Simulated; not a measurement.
## Te_Si (0) in a 64-atom cell of Si (Fd-3m)

Aim: the structure, spin and electronic states of Te_Si in Si (Fd-3m) with charge 0. The model is a cell of 64 host atoms with 1 Si taken out and 1 Te put in.

Program: an electronic-structure code. Level of theory: plane-wave PAW DFT, PBE; relaxation and single points of a defect supercell. Results are calculated unless marked as measured.

**1. The starting structure**

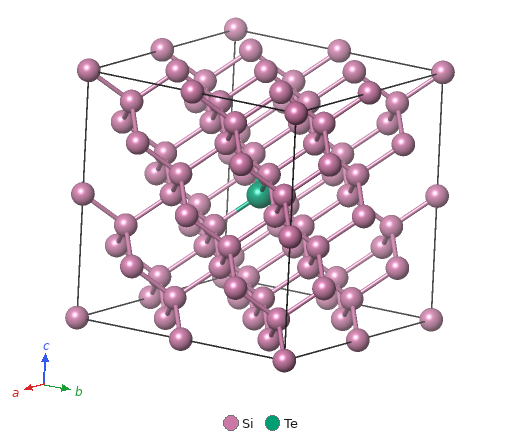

Start, viewed from a free direction; silicon pink, tellurium teal. Bonds to atoms that aren't drawn are left out. Some periodic images of atoms are drawn too.

The cell holds 64 atoms: 63 Si and 1 Te. Its edges and angles: a = 10.940 Å, b = 10.940 Å, c = 10.940 Å, α = 90.0°, β = 90.0°, γ = 90.0°. It derives from Si (space group Fd-3m). Nearest the centre at fractional (0.500, 0.500, 0.500): Te57 at 0.00 Å, Si38 at 2.37 Å, Si61 at 2.37 Å, Si23 at 2.37 Å, Si16 at 2.37 Å, Si44 at 3.87 Å, Si28 at 3.87 Å, Si42 at 3.87 Å.

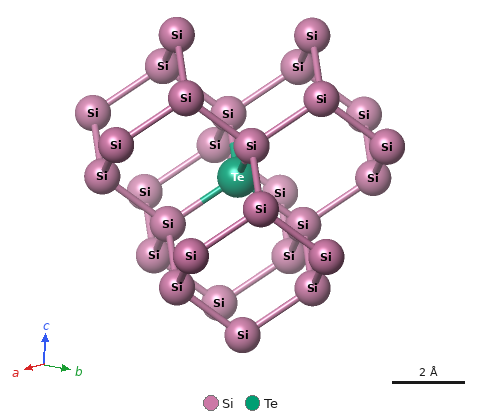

The atoms within 5 Å of the centre.

Coordinates:

```xyz
64
Lattice="10.9396 0.0000 0.0000 0.0000 10.9396 0.0000 0.0000 0.0000 10.9396" Properties=species:S:1:pos:R:3 pbc="T T T"
Si    0.0000    0.0000    0.0000
Si    0.0000    2.7349    2.7349
Si    2.7349    0.0000    2.7349
Si    2.7349    2.7349    0.0000
Si    1.3674    1.3674    1.3674
Si    1.3674    4.1023    4.1023
Si    4.1023    1.3674    4.1023
Si    4.1023    4.1023    1.3674
Si    0.0000    0.0000    5.4698
Si    0.0000    2.7349    8.2047
Si    2.7349    0.0000    8.2047
Si    2.7349    2.7349    5.4698
Si    1.3674    1.3674    6.8372
Si    1.3674    4.1023    9.5721
Si    4.1023    1.3674    9.5721
Si    4.1023    4.1023    6.8372
Si    0.0000    5.4698    0.0000
Si    0.0000    8.2047    2.7349
Si    2.7349    5.4698    2.7349
Si    2.7349    8.2047    0.0000
Si    1.3674    6.8372    1.3674
Si    1.3674    9.5721    4.1023
Si    4.1023    6.8372    4.1023
Si    4.1023    9.5721    1.3674
Si    0.0000    5.4698    5.4698
Si    0.0000    8.2047    8.2047
Si    2.7349    5.4698    8.2047
Si    2.7349    8.2047    5.4698
Si    1.3674    6.8372    6.8372
Si    1.3674    9.5721    9.5721
Si    4.1023    6.8372    9.5721
Si    4.1023    9.5721    6.8372
Si    5.4698    0.0000    0.0000
Si    5.4698    2.7349    2.7349
Si    8.2047    0.0000    2.7349
Si    8.2047    2.7349    0.0000
Si    6.8372    1.3674    1.3674
Si    6.8372    4.1023    4.1023
Si    9.5721    1.3674    4.1023
Si    9.5721    4.1023    1.3674
Si    5.4698    0.0000    5.4698
Si    5.4698    2.7349    8.2047
Si    8.2047    0.0000    8.2047
Si    8.2047    2.7349    5.4698
Si    6.8372    1.3674    6.8372
Si    6.8372    4.1023    9.5721
Si    9.5721    1.3674    9.5721
Si    9.5721    4.1023    6.8372
Si    5.4698    5.4698    0.0000
Si    5.4698    8.2047    2.7349
Si    8.2047    5.4698    2.7349
Si    8.2047    8.2047    0.0000
Si    6.8372    6.8372    1.3674
Si    6.8372    9.5721    4.1023
Si    9.5721    6.8372    4.1023
Si    9.5721    9.5721    1.3674
Te    5.4698    5.4698    5.4698
Si    5.4698    8.2047    8.2047
Si    8.2047    5.4698    8.2047
Si    8.2047    8.2047    5.4698
Si    6.8372    6.8372    6.8372
Si    6.8372    9.5721    9.5721
Si    9.5721    6.8372    9.5721
Si    9.5721    9.5721    6.8372
```

Known beforehand: the electronic dielectric constant, 12.98, and the static one, 12.98, from a response run on this crystal (DFPT, PBE) at that run's own cell.

The cell's shortest repeat is 10.9 Å.

**2. Geometry, PBE**

Each atom starts 0.05 Å or so off its site in a random direction: a symmetric start keeps its symmetry, and would miss off-centre moves and Jahn–Teller distortions. Forces are taken at the zone centre alone.

q0.relax_smeared/input.yaml

```yaml
crystal:
  lattice:
    - [5.46978413, 0.0, 0.0]
    - [0.0, 5.46978413, 0.0]
    - [0.0, 0.0, 5.46978413]
  atoms:
    - { symbol: Si, position: [0.0, 0.0, 0.0] }
    - { symbol: Si, position: [0.0, 0.5, 0.5] }
    - { symbol: Si, position: [0.5, 0.0, 0.5] }
    - { symbol: Si, position: [0.5, 0.5, 0.0] }
    - { symbol: Si, position: [0.25, 0.25, 0.25] }
    - { symbol: Si, position: [0.25, 0.75, 0.75] }
    - { symbol: Si, position: [0.75, 0.25, 0.75] }
    - { symbol: Si, position: [0.75, 0.75, 0.25] }
  supercell: [2, 2, 2]
  defects: [{ substitution: { at: 56, symbol: Te } }]
basis:
  ecutwfc: 420
  xc_grid: 2
hamiltonian:
  xc: pbe
kpoints:
  mp_grid: { grid: [1, 1, 1] }
scf:
  occupations: { method: fermi_dirac, width: 0.01 }
  max_iter: 60
output:
  forces: true
  charged_corrections: { epsilon: 12.98, static_epsilon: 12.98 }
relax:
  f_tol: 0.01
  max_steps: 80
  random_displacement: { amplitude: 0.05, seed: 2970 }
checkpoint:
  write: "../q0.relax_smeared.run"
  compress: false
  write_wavefunctions: true
  write_every: 100000
```

On the command line:

```bash
$ dft run input.yaml --threads 4 --pin off --max-ram 9420MiB --backend cpu --events-out ev --progress --plain --runs-dir out
```

Numbers of over 12 decimals in the logs are rounded to 6 here.

The log of the run:

```text
[... repeated set-up lines and file paths are left out, and long positions are rounded to six places ...]
Engine: dft, aarch64-unknown-linux-gnu
Pseudopotentials: kind: paw
Pseudopotential: Si, paw, valence charge 4, recommended cutoff 420 eV (normal), Si.paw
Pseudopotential: Te, paw, valence charge 16, recommended cutoff 420 eV (normal), Te.paw
Functional definition: PBE
  parameter kappa = 0.804
  parameter beta = 0.066725
  exchange = pbe_x(kappa = kappa, mu = beta*pi^2/3)
  correlation = pbe_c(beta = beta)
Crystal: 64 atoms, lattice volume = 1309.184 Å³
Basis set: ecut = 420 eV, 25677 PW (Γ), exchange–correlation on 150×150×150 points (8 copies of the dense FFT grid, shifted against one another)
Bands: 198, of which v1, the nominal top of the filled ones, is band 134 counted from 1 (133 counted from 0)
Symmetry: 1 space group operations
k-points: 1
Non-local potential: Si, projectors of the file, l = 0: 2, l = 1: 2, l = 2: 2
Non-local potential: Te, projectors of the file, l = 0: 2, l = 1: 2, l = 2: 2, l = 3: 2
PAW form: soft (Blöchl's): semilocal exchange-correlation on the pseudo side does not see the compensation charge
PAW one-centre angular grid: Si, 110 points (default); XC on 64 Gauss nodes
PAW one-centre angular grid: Te, 590 points (default); XC on 64 Gauss nodes
Initial density: superposition of atomic densities (neutral atoms: chi_scale 0, normalization atom), corrected by the library's trained network
Initial wavefunctions: pseudopotential atomic-orbital guess
Functional: x = pbe(κ = 0.804, μ = 0.219515), c = pbe(β = 0.066725)
SCF iter   1: F=—  HF=-47025.049943 eV  |F-HF|=—  |Δ(HF+E_count)|=         —  Δρ=2.79e-3  dr2=2.48e-1  ethr=1.77e-3  ⟨swp⟩=8.0  Hψ=1062  notcnv=0  defer=19
preconditioner: auto → Resta (q_TF=auto, 2.095 Å⁻¹)  ε∞=5.3  [insulator: Δε(μ)=0.055 eV  Ē_g=7.911 eV  σ=0.010 eV  W_gap=0.88  n_scr=202 (ndim 8)  ℏωp=16.5 eV  f_vac=0.000  D(μ)=22.57/eV (n_scr^D=122)  ε∞_Penn≈5.3]
SCF iter   2: F=—  HF=-47025.016625 eV  |F-HF|=—  |Δ(HF+E_count)|=   3.33e-2  Δρ=1.42e-3  dr2=4.99e-2  ethr=9.26e-5  ⟨swp⟩=3.0  Hψ=246  notcnv=0  defer=49
SCF iter   3: F=—  HF=-47025.011254 eV  |F-HF|=—  |Δ(HF+E_count)|=   5.37e-3  Δρ=6.54e-4  dr2=1.65e-2  ethr=1.86e-5  ⟨swp⟩=2.0  Hψ=245  notcnv=0  defer=49
SCF iter   4: F=—  HF=-47025.010954 eV  |F-HF|=—  |Δ(HF+E_count)|=   3.00e-4  Δρ=2.33e-4  dr2=1.88e-3  ethr=6.16e-6  ⟨swp⟩=2.0  Hψ=235  notcnv=0  defer=49
SCF iter   5: F=—  HF=-47025.010777 eV  |F-HF|=—  |Δ(HF+E_count)|=   1.77e-4  Δρ=9.95e-5  dr2=2.16e-4  ethr=7.03e-7  ⟨swp⟩=2.0  Hψ=279  notcnv=0  defer=49
SCF iter   6: F=—  HF=-47025.010946 eV  |F-HF|=—  |Δ(HF+E_count)|=   1.69e-4  Δρ=3.37e-5  dr2=4.23e-5  ethr=8.06e-8  ⟨swp⟩=2.0  Hψ=279  notcnv=0  defer=49
SCF iter   7: F=—  HF=-47025.010967 eV  |F-HF|=—  |Δ(HF+E_count)|=   2.10e-5  Δρ=9.02e-6  dr2=3.10e-6  ethr=1.58e-8  ⟨swp⟩=2.0  Hψ=275  notcnv=0  defer=49
SCF iter   8: F=-47025.010969 eV  HF=-47025.010969 eV  |F-HF|=9.55e-9  |Δ(HF+E_count)|=   1.39e-6  Δρ=3.25e-6  dr2=3.51e-7  ethr=9.33e-10  ⟨swp⟩=4.0  Hψ=601  notcnv=0
SCF 1 converged in 8 iterations: F = -47025.010969 eV  dr2 = 3.51e-7
  greatest PAW one-centre occupation: 0.998 electrons in one spin orbital (limit 2), on the Te atom at site 56 (counted from 0), in its partial waves of l = 2
relax step   1: F+E_penalty+E_count = -47025.01096864 eV  Δ(F+E_penalty+E_count) = +0.000e0 eV  max|allowed force component| = 2.750e0 eV/Å  Δτ_max = 0.0000 Å  (8 SCF iters, dr2 threshold 2.50e-6 eV, accepted)
[... the SCF cycles and remarks between the steps are left out from here to the last step ...]
relax step   2: F+E_penalty+E_count = -47027.61469324 eV  Δ(F+E_penalty+E_count) = -2.604e0 eV  max|allowed force component| = 1.073e0 eV/Å  Δτ_max = 0.1949 Å  (6 SCF iters, dr2 threshold 1.00e-4 eV, accepted)
relax step   3: F+E_penalty+E_count = -47028.12568056 eV  Δ(F+E_penalty+E_count) = -5.110e-1 eV  max|allowed force component| = 2.958e-1 eV/Å  Δτ_max = 0.2000 Å  (5 SCF iters, dr2 threshold 7.20e-5 eV, accepted)
relax step   4: F+E_penalty+E_count = -47028.17887006 eV  Δ(F+E_penalty+E_count) = -5.319e-2 eV  max|allowed force component| = 7.383e-2 eV/Å  Δτ_max = 0.0431 Å  (5 SCF iters, dr2 threshold 6.65e-6 eV, accepted)
relax step   5: F+E_penalty+E_count = -47028.18107538 eV  Δ(F+E_penalty+E_count) = -2.205e-3 eV  max|allowed force component| = 3.783e-3 eV/Å  Δτ_max = 0.0112 Å  (5 SCF iters, dr2 threshold 3.41e-7 eV, accepted)
iter 1 solved again at ethr=4.39e-11 eV; its pass at ethr=3.10e-3 eV (dr2=1.18e-7 eV) is discarded
SCF iter   1: F=—  HF=-47028.181120 eV  |F-HF|=—  |Δ(HF+E_count)|=         —  Δρ=2.40e-6  dr2=1.29e-7  ethr=4.39e-11  ⟨swp⟩=3.0  Hψ=714  notcnv=0  defer=49
SCF iter   2: F=-47028.181075 eV  HF=-47028.181075 eV  |F-HF|=1.80e-8  |Δ(HF+E_count)|=   4.44e-5  Δρ=1.58e-6  dr2=3.48e-8  ethr=3.73e-11  ⟨swp⟩=2.0  Hψ=745  notcnv=0
SCF 6 converged in 2 iterations: F = -47028.181075 eV  dr2 = 3.48e-8
relax step   6: F+E_penalty+E_count = -47028.18107542 eV  Δ(F+E_penalty+E_count) = -4.034e-8 eV  max|allowed force component| = 3.764e-3 eV/Å  Δτ_max = 0.0000 Å  (2 SCF iters, accepted)
NSCF: frozen V_eff on 1 k-points
the band table was solved once a step of the walk had ended and its energy, with any forces and stress, was formed, with the checks that follow a solve (1070 applications of the Hamiltonian). They found nothing against the state; [...]
SCF converged after 2 iterations
Free energy (F): -47028.181075 eV
Harris-Foulkes:  -47028.181075 eV  (|F-HF|=1.80e-8)
Internal energy: -47028.181075 eV  (E = F + TS)
E sigma→0 (E₀):  -47028.181075 eV
Fermi energy:    6.633177 eV
--- Per-component energies (eV) ---
  E_band       = -2.512768
  E_kinetic    = 2733.416164
  E_local      = -3828.844507  (includes V_loc(G=0)·N_el)
  E_nonlocal   = 1319.182869
  E_hartree    = 1679.136920
  E_xc         = -3598.474193
  E_vxc        = -3046.046176  (∫ρ·V_xc dr)
  E_paw        = -36970.226248  (= ΣΔE_a)
  E_vpaw       = -538.494669  (= ΣTr[D̂ρ^β])
  E_aug_tail   = 0.000168  (compensation charges beyond the density's cutoff)
  E_ewald      = -8362.372249
  E_smearing   = -0.000000  (= −TS)
  E_closure    = 0.000000  (closes the sum)
  Σ components = -47028.181075   (vs F -47028.181075, Δ=0.00e0)
--- Forces (eV/Å), atoms counted from 1 ---
  atom   1  Si     0.00169736    -0.00002962    -0.00026034
  atom   2  Si     0.00121860    -0.00023118    -0.00058018
  [... 9 atoms left out ...]
  atom  12  Si    -0.00256944    -0.00315612     0.00033558
  [... 3 atoms left out ...]
  atom  16  Si     0.00139389     0.00136544    -0.00079508
  [... 6 atoms left out ...]
  atom  23  Si    -0.00071966    -0.00242600     0.00065841
  [... 4 atoms left out ...]
  atom  28  Si    -0.00232451    -0.00140708    -0.00084204
  [... 9 atoms left out ...]
  atom  38  Si    -0.00110012    -0.00212557     0.00004057
  [... 5 atoms left out ...]
  atom  44  Si    -0.00001715    -0.00236130    -0.00097579
  [... 6 atoms left out ...]
  atom  51  Si    -0.00024597     0.00026576    -0.00149106
  [... 5 atoms left out ...]
  atom  57  Te     0.00197220     0.00054302     0.00098634
  atom  58  Si     0.00348824     0.00121659     0.00098582
  [... 2 atoms left out ...]
  atom  61  Si    -0.00225533    -0.00011235    -0.00050992
  [... 3 atoms left out ...]
  max |Σ_I F_I| component: 3.04e-5 eV/Å
--- Band table (eV) ---
  k-point 0: bands = ["-31.1034", "-31.1033", "-31.1033", "-31.0981", [... 190 left out ...] "10.8261", "10.9234", "10.9235", "10.9235"]
--- Relaxed structure (6 steps of the walk, 6 accepted, 0 SCFs on fresh bases) ---
  F+E_penalty+E_count = -47028.18107542 eV   max|allowed force component| = 3.764e-3 eV/Å
  atoms:
    - { symbol: Si, position: [-0.000252, -0.000205, -0.000320] }
    - { symbol: Si, position: [-0.000760, 0.249711, 0.249621] }
    [... 9 atoms left out ...]
    - { symbol: Si, position: [0.246539, 0.246540, 0.498155] }
    [... 3 atoms left out ...]
    - { symbol: Si, position: [0.356435, 0.356417, 0.643013] }
    [... 6 atoms left out ...]
    - { symbol: Si, position: [0.356345, 0.643167, 0.356244] }
    [... 4 atoms left out ...]
    - { symbol: Si, position: [0.246506, 0.753101, 0.501143] }
    [... 9 atoms left out ...]
    - { symbol: Si, position: [0.642994, 0.356557, 0.356418] }
    [... 5 atoms left out ...]
    - { symbol: Si, position: [0.753022, 0.246577, 0.501150] }
    [... 6 atoms left out ...]
    - { symbol: Si, position: [0.753001, 0.501268, 0.246407] }
    [... 5 atoms left out ...]
    - { symbol: Te, position: [0.499641, 0.499847, 0.499651] }
    - { symbol: Si, position: [0.498266, 0.752970, 0.752923] }
    [... 2 atoms left out ...]
    - { symbol: Si, position: [0.643120, 0.643059, 0.642976] }
    [... 3 atoms left out ...]
```

Run time: 26 s. Hardware: 4 threads of Arm Neoverse V2, shared host; peak memory 1.1 GiB.

Step by step:

```tsv
step	energy less that of the first step (eV)	largest force component (eV/Å)
1	0.0000	2.7502
2	-2.6037	1.0733
3	-3.1147	0.2958
4	-3.1679	0.0738
5	-3.1701	0.0038
6	-3.1701	0.0038
```

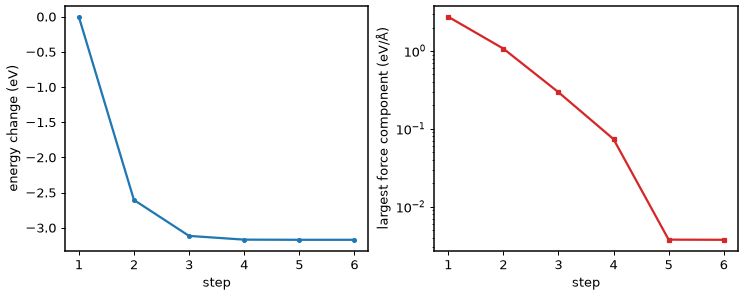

Energy and largest force along the relaxation.

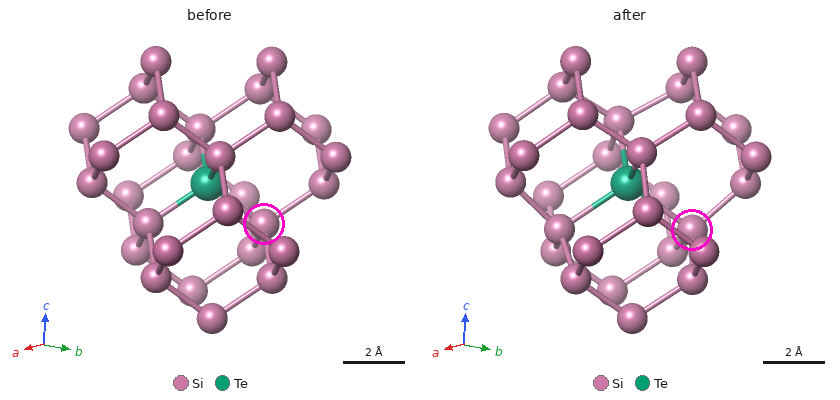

Before and after: the atoms that start within 5 Å of the centre. Si23, which moves most, is ringed if it is among them.

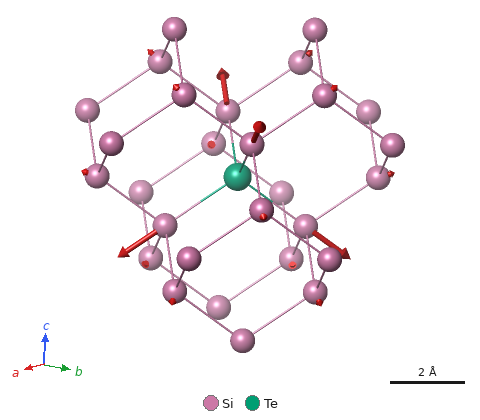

Displacements in the relaxation from the typed sites near the centre, exaggerated, the mean shift taken out; the longest in the cell stands for 0.35 Å.

The atoms that moved most (Å, from the sites as typed, ahead of the random displacement, the mean shift of all atoms taken out):

```tsv
atom	dx	dy	dz	length
Si23	-0.201	0.201	-0.202	0.349
Si16	-0.200	-0.201	0.201	0.348
Si61	0.201	0.200	0.200	0.347
Si38	0.200	-0.199	-0.200	0.345
Si28	-0.036	0.036	0.016	0.053
Si19	-0.036	-0.017	-0.036	0.053
Si42	0.017	-0.036	0.035	0.053
Si50	0.016	0.035	-0.036	0.053
```

The largest force component ends at 0.0038 eV/Å, within the tolerance of 0.01 eV/Å. The energy fell by 3.17 eV, counted from the randomly displaced start.

Neighbours of Te57 at the end:

```tsv
atom	distance (Å)
Si38	2.715
Si16	2.716
Si61	2.716
Si23	2.716
Si27	3.917
Si28	3.917
Si58	3.917
Si12	3.917
Si19	3.917
Si50	3.917
Si60	3.918
Si34	3.918
Si42	3.919
Si51	3.919
Si59	3.919
Si44	3.919
```

[end of part 1 of 2]

[Logs are printed without paths, hosts, clocks, repeated set-up lines and the standing remarks that a program may print on its own settings, such as how far it seeks lower states.]

[Hosts, paths, dates, database ids (printed as entryN), source tags and the programs' standing remarks are cut or masked in the printed files.]

[A defect's name tells the site on which it was built; relaxed atoms can leave that site.]

[For some hosts the program warned that the k-mesh of the response run may be too coarse for force constants and the static dielectric constant; such warnings are not shown here.]
